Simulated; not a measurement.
# A hop: V_O in NaTaO₃

An O vacancy in NaTaO₃ (Cmcm), in a supercell of 40 atoms with charge +2. A path for an O atom between two relaxed sites was found by the nudged elastic band method with five images, the highest of which climbs to the saddle (PBEsol). Points are images; the line only guides the eye.

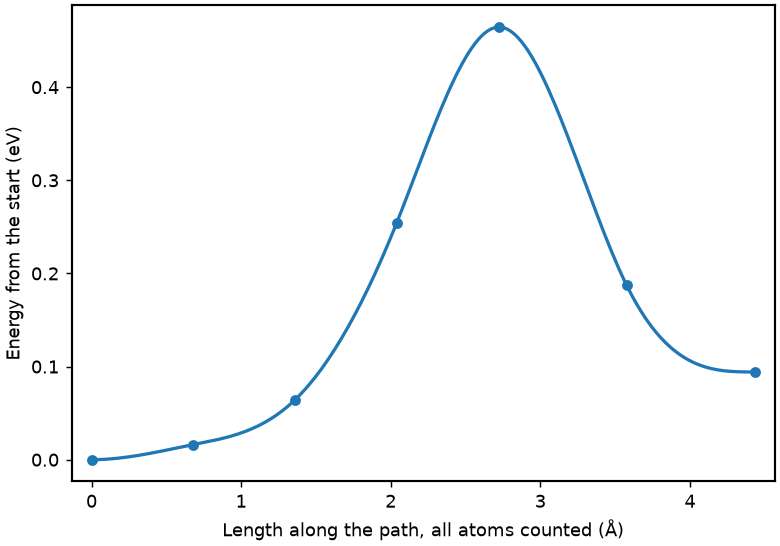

The barrier is 0.46 eV forwards and 0.37 eV back; the end lies 0.09 eV above the start. At the highest image the moving O atom is 1.82 Å from its nearest neighbour, a Ta atom, against 1.94 Å at the start. With an assumed attempt frequency of 10¹³ per second, that means about 2.1 × 10⁸ hops per second at 500 K. Charged cells stand in a uniform background. Whether NaTaO₃ takes this structure at room conditions isn't tested here.

Values given without a source come from calculations.

The run (nudged elastic band, PBEsol, Na8Ta8O23, 39 atoms, charge +2, k-mesh 1×1×1, cutoff 420 eV) took 14 min on 4 threads of Arm Neoverse N1, shared host.
